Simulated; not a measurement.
# ZnAu: field-gradient calculation

System: ZnAu (Pm-3m, 2 atoms in the cell).
Method: DFT, r2SCAN, plane-wave PAW, default files, scalar-relativistic, no spin polarisation.

It belongs to a series of runs on one base structure; here: functional r2SCAN at the relaxed positions. Figures and captions count atoms from 1; the log counts them from 0 in places.

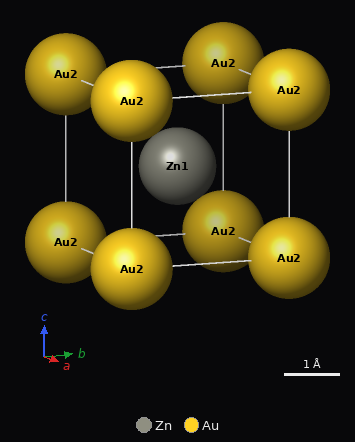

**Figure 1.** The input geometry (spheres-only view of the cell of the calculation, seen slightly off an axis; atoms are numbered from 1 in the order of the input).

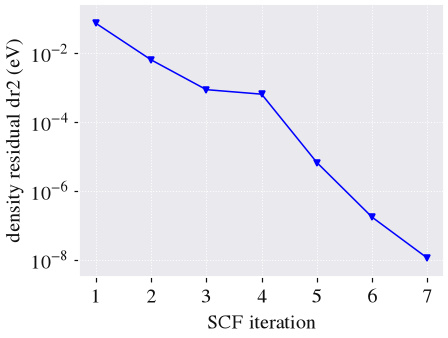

**Figure 2.** Convergence of the self-consistent field: density residual dr2 against the SCF iteration. The residual falls at every step.

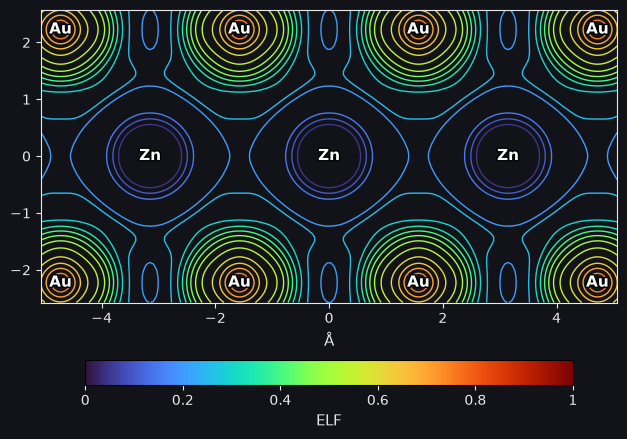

**Figure 3.** ELF on the (110) plane of the conventional cell. The section cuts through Zn and Au sites. Zn–Au (2.73 Å): the ELF is about 0.30 at the midpoint (no localised pair between them). The strong features right at Au lie inside the PAW spheres (semicore, d or f shells) and say nothing about bonding. The fields are those of the smooth PAW valence density.

The input that produced these results follows, with the program's output.

**Input**
```yaml
crystal:
  lattice:
    - [3.147, 0.0, 0.0]
    - [0.0, 3.147, 0.0]
    - [0.0, 0.0, 3.147]
  atoms:
    - { symbol: Zn, position: [0.5, 0.5, 0.5] }
    - { symbol: Au, position: [0.0, 0.0, 0.0] }
kpoints:
  mp_grid: { grid: [10, 10, 10] }
scf:
  occupations: { method: fermi_dirac, width: 0.05 }
hamiltonian:
  xc: r2scan
  pseudopotentials: { kind: paw }
output:
  forces: true
  stress: true
  populations: true
  efg:
    quadrupole_moments_barn: { Zn: 0.122, Au: 0.547 }
    contact_densities: true
  write_density: true
  write_potential: true
  elf: true
  volumetric_format: npy
```

Launch command:
```bash
dft run input.yaml --threads 1 --pin off --max-ram 3072MiB --backend cpu --events-out ev --progress --plain --runs-dir out
```

**Output**
```
Au: output.efg is read without spin–orbit coupling, which moves field gradients at and beside such atoms by some per cent and up to a factor of two; PAW files take it under magnetization.noncollinear and magnetization.spin_orbit
Engine: dft, aarch64-unknown-linux-gnu
Pseudopotentials: kind: paw
Pseudopotential: Zn, paw, valence charge 12, recommended cutoff 500 eV (meta_gga), Zn.paw
Pseudopotential: Au, paw, valence charge 19, recommended cutoff 500 eV (meta_gga), Au.paw
Functional definition: r2SCAN
  parameter k0 = 0.174
  parameter k1 = 0.065
  parameter a1 = 4.9479
  exchange = r2scan_x(k0 = k0, k1 = k1, a1 = a1)
  correlation = r2scan_c
Crystal: 2 atoms, lattice volume = 31.167 Å³
Basis set: ecut = 500 eV, 751 PW (Γ), exchange–correlation on 96×96×96 points (64 copies of the dense FFT grid, shifted against one another)
Bands: 20, of which v1, the nominal top of the filled ones, is band 16 counted from 1 (15 counted from 0)
Symmetry: 48 space group operations
Space group: Pm-3m (ITA 221), of the structure as read, at distance tolerance 3.1e-5 Å
k-points: 56 of 1000
Non-local potential: Zn, projectors of the file, l = 0: 2, l = 1: 2, l = 2: 3, l = 3: 1
Non-local potential: Au, projectors of the file, l = 0: 3, l = 1: 2, l = 2: 2, l = 3: 1
PAW form: soft (Blöchl's): semilocal exchange-correlation on the pseudo side does not see the compensation charge
PAW frozen core: Zn, regenerated for the run's functional (the file was generated under x = pbe(κ = 0.804, μ = 0.2195149727645171), c = pbe(β = 0.06672455060314922))
PAW frozen core: Au, regenerated for the run's functional (the file was generated under x = pbe(κ = 0.804, μ = 0.2195149727645171), c = pbe(β = 0.06672455060314922))
PAW one-centre angular grid: Zn, 590 points (default); XC on 261 of its mesh's 2673 points in the sphere
PAW one-centre angular grid: Au, 590 points (default); XC on 160 Gauss nodes
Initial density: superposition of atomic densities (neutral atoms: chi_scale 0, normalization atom), corrected by the library's trained network
Initial wavefunctions: pseudopotential atomic-orbital guess
Functional: x = r2scan, c = r2scan; τ floored in thin density (d = 2e-4 eV/Å³)
SCF iter   1: F=—  HF=-16489.636988 eV  |F-HF|=—  |Δ(HF+E_count)|=         —  Δρ=1.88e-2  dr2=7.44e-2  dr2_τ=9.19e-3  ethr=1.77e-3  ⟨swp⟩=5.6  Hψ=4833  notcnv=0
preconditioner: auto → none  [insulator: Δε(μ)=0.242 eV  Ē_g=13.525 eV  σ=0.050 eV  W_gap=0.66  n_scr=6 (ndim 8)  ℏωp=31.9 eV  f_vac=0.000  D(μ)=0.50/eV (n_scr^D=0)  ε∞_Penn≈6.6]
SCF iter   2: F=—  HF=-16489.625803 eV  |F-HF|=—  |Δ(HF+E_count)|=   1.12e-2  Δρ=5.45e-3  dr2=6.45e-3  dr2_τ=2.85e-3  ethr=2.40e-4  ⟨swp⟩=2.4  Hψ=2473  notcnv=0  defer=18
SCF iter   3: F=—  HF=-16489.622692 eV  |F-HF|=—  |Δ(HF+E_count)|=   3.11e-3  Δρ=2.69e-3  dr2=8.78e-4  dr2_τ=3.62e-5  ethr=2.08e-5  ⟨swp⟩=2.0  Hψ=2013  notcnv=0  defer=18
SCF iter   4: F=—  HF=-16489.623038 eV  |F-HF|=—  |Δ(HF+E_count)|=   3.46e-4  Δρ=1.48e-3  dr2=6.50e-4  dr2_τ=5.35e-5  ethr=2.83e-6  ⟨swp⟩=2.0  Hψ=2082  notcnv=0  defer=18
SCF iter   5: F=—  HF=-16489.622791 eV  |F-HF|=—  |Δ(HF+E_count)|=   2.47e-4  Δρ=1.93e-4  dr2=6.74e-6  dr2_τ=2.99e-7  ethr=2.10e-6  ⟨swp⟩=2.0  Hψ=1711  notcnv=0  defer=18
SCF iter   6: F=—  HF=-16489.622803 eV  |F-HF|=—  |Δ(HF+E_count)|=   1.19e-5  Δρ=3.98e-5  dr2=1.74e-7  dr2_τ=4.57e-8  ethr=2.18e-8  ⟨swp⟩=2.0  Hψ=2087  notcnv=0  defer=18
SCF iter   7: F=-16489.622803 eV  HF=-16489.622803 eV  |F-HF|=1.51e-8  |Δ(HF+E_count)|=   2.42e-7  Δρ=9.25e-6  dr2=1.13e-8  dr2_τ=4.85e-10  ethr=3.23e-10  ⟨swp⟩=9.6  Hψ=7760  notcnv=0
SCF 1 converged in 7 iterations: F = -16489.622803 eV  dr2 = 1.13e-8
  greatest PAW one-centre occupation: 1.003 electrons in one spin orbital (limit 2), on the Au atom at site 1 (counted from 0), in its partial waves of l = 0
SCF converged after 7 iterations
Free energy (F): -16489.622803 eV
Harris-Foulkes:  -16489.622803 eV  (|F-HF|=1.51e-8)
Internal energy: -16489.618958 eV  (E = F + TS)
E sigma→0 (E₀):  -16489.620880 eV
Entropy (-TS):   -0.003845 eV (-1.923 meV/atom)
Fermi energy:    16.986799 eV
--- Per-component energies (eV) ---
  E_band       = -191.808552
  E_kinetic    = 736.002748
  E_local      = -3260.444141  (includes V_loc(G=0)·N_el)
  E_nonlocal   = 691.039525
  E_hartree    = 1381.504993
  E_xc         = -342.906318
  E_vxc        = -362.214091  (∫ρ·V_xc dr)
  E_paw        = -11579.741758  (= ΣΔE_a)
  E_vpaw       = -783.527809  (= ΣTr[D̂ρ^β])
  E_aug_tail   = 0.000858  (compensation charges beyond the density's cutoff)
  E_vtau       = 24.324170  (kinetic-family band-sum trace: ∫τ·v_τ [+ j·A + Jᵃ·Aᵃ] dr)
  E_ewald      = -4114.715922
  E_core_change = -0.358942  (= ΣΔE_core)
  E_smearing   = -0.003845  (= −TS)
  E_closure    = -0.000000  (closes the sum)
  Σ components = -16489.622803   (vs F -16489.622803, Δ=0.00e0)
--- Forces (eV/Å), atoms counted from 1 ---
  atom   1  Zn     0.00000000    -0.00000000     0.00000000
  atom   2  Au     0.00000000     0.00000000     0.00000000
  max |Σ_I F_I| component: 2.24e-29 eV/Å
--- Stress (GPa, compression-positive) ---
        0.090686      -0.000000       0.000000
        0.000000       0.090686       0.000000
        0.000000      -0.000000       0.090686
  P = ⅓ Tr σ = 0.0907 GPa (0.907 kbar)
--- PAW observables at the nuclei: V_zz in 10²¹ V/m², potentials from the cell's mean, atoms counted from 1 ---
  atom   1  Zn V_zz =    -0.000000   η = 0.0000   by run symmetry: forbidden   C_q = -0.0000 MHz
            electrostatic potential = -3954.222011 V   contact ρ = 166450.901811 e/Å³
  atom   2  Au V_zz =    -0.000000   η = 0.0000   by run symmetry: forbidden   C_q = -0.0000 MHz
            electrostatic potential = -16458.513767 V   contact ρ = 13072963.314628 e/Å³
--- Band table (eV; the first three rows and the last of 56) ---
  k-point 0: bands = ["-91.4980", "-42.3241", "-42.3241", "-42.3241", "5.9212", "8.4445", "8.4445", "9.1573", "9.1573", "9.1573", "11.1848", "11.1848", "12.9370", "12.9370", "12.9370", "22.2071", "22.2071", "22.2071", "26.4175", "29.4483"]
  k-point 1: bands = ["-91.4979", "-42.3284", "-42.3237", "-42.3237", "6.1066", "8.4846", "8.4985", "9.1554", "9.1554", "9.1723", "11.1558", "11.2352", "12.8013", "12.8013", "12.9221", "20.8818", "22.5509", "22.5509", "27.1402", "29.2608"]
  k-point 2: bands = ["-91.4976", "-42.3396", "-42.3229", "-42.3229", "6.6453", "8.5948", "8.6381", "9.1519", "9.1519", "9.2122", "11.0746", "11.3683", "12.4705", "12.4705", "12.8826", "18.6291", "23.5056", "23.5056", "27.6909", "28.7912"]
  k-point 55: bands = ["-91.4947", "-42.3609", "-42.3609", "-42.3609", "8.8880", "8.8880", "8.8880", "9.4933", "9.4933", "10.1567", "10.1567", "10.1567", "13.5858", "13.5858", "18.7128", "20.7001", "20.8124", "20.8124", "20.8124", "23.1304"]
--- Löwdin populations: 2 sites ---
  site symbol       q [e]
     0     Zn     11.1436
     1     Au     19.1880
  spilling = 0.021559 (of n_electrons = 31.000000)
```

**File populations.tsv**
```
# site	symbol	l	j	q
# orbitals = lowdin
# n_electrons = 31.000000
# spilling = 0.021559
0	Zn	0_4S	-	1.164972
0	Zn	2_3D	-	9.978661
1	Au	0_5S	-	1.996755
1	Au	0_6S	-	1.401204
1	Au	1_5P	-	5.998478
1	Au	2_5D	-	9.791595
```

**File rho_z.tsv**
```
# z_ang	rho[e/angstrom^3]
# format = dft-planar-average/11
# lattice	3.147000000	0.000000000	0.000000000
# lattice	0.000000000	3.147000000	0.000000000
# lattice	0.000000000	0.000000000	3.147000000
# sites	2
# site	30	1.573500000	1.573500000	1.573500000
# site	79	0.000000000	0.000000000	0.000000000
0.000000	1.762086e0
0.131125	1.682584e0
0.262250	1.470013e0
0.393375	1.185013e0
0.524500	8.895502e-1
0.655625	6.361820e-1
0.786750	4.646363e-1
0.917875	3.985979e-1
1.049000	4.377209e-1
1.180125	6.149661e-1
1.311250	9.869079e-1
1.442375	1.450573e0
1.573500	1.676090e0
1.704625	1.450573e0
1.835750	9.869079e-1
1.966875	6.149661e-1
2.098000	4.377209e-1
2.229125	3.985979e-1
2.360250	4.646363e-1
2.491375	6.361820e-1
2.622500	8.895502e-1
2.753625	1.185013e0
2.884750	1.470013e0
3.015875	1.682584e0
```

**File v_z.tsv**
```
# z_ang	v_es[eV]	v_tot[eV]
# format = dft-planar-average/11
# xc	r2scan
# density_cutoff_ev	2000
# datasets	Zn=:simpson_from_first_knot:soft:shift=0	Au=:simpson_from_first_knot:soft:shift=0
# lattice	3.147000000	0.000000000	0.000000000
# lattice	0.000000000	3.147000000	0.000000000
# lattice	0.000000000	0.000000000	3.147000000
# sites	2
# site	30	1.573500000	1.573500000	1.573500000
# site	79	0.000000000	0.000000000	0.000000000
0.000000	4.758417e0	-1.054919e1
0.131125	4.970521e0	-1.022536e1
0.262250	5.632725e0	-9.121031e0
0.393375	6.766980e0	-7.521549e0
0.524500	8.361955e0	-5.234786e0
0.655625	1.002099e1	-2.859201e0
0.786750	1.114557e1	-1.065636e0
0.917875	1.147463e1	-4.074346e-1
1.049000	1.105080e1	-7.959259e-1
1.180125	1.023419e1	-1.875251e0
1.311250	9.419042e0	-2.937902e0
1.442375	8.841275e0	-3.663653e0
1.573500	8.636780e0	-4.246921e0
1.704625	8.841275e0	-3.663653e0
1.835750	9.419042e0	-2.937902e0
1.966875	1.023419e1	-1.875251e0
2.098000	1.105080e1	-7.959259e-1
2.229125	1.147463e1	-4.074346e-1
2.360250	1.114557e1	-1.065636e0
2.491375	1.002099e1	-2.859201e0
2.622500	8.361955e0	-5.234786e0
2.753625	6.766980e0	-7.521549e0
2.884750	5.632725e0	-9.121031e0
3.015875	4.970521e0	-1.022536e1
```

**Results in brief**

- outcome: converged
- space group (tolerance 0.01 Å): Pm-3m (221)
- electrons treated: 31
- free energy: −16489.6228 eV
- Fermi energy: 16.987 eV
- pressure: 0.09 GPa
- field gradient V_zz (10²¹ V/m²): zero at all sites
- largest force (length of the vector): under 0.001 eV/Å
- hardware: 1 thread of Arm Neoverse N1, 54 GiB of memory available, shared host
- wall time: 16 s
- peak memory: 0.45 GiB

**Notes**

The program warns: the field gradients leave out spin–orbit coupling. Spin–orbit coupling is left out, which matters for Au.
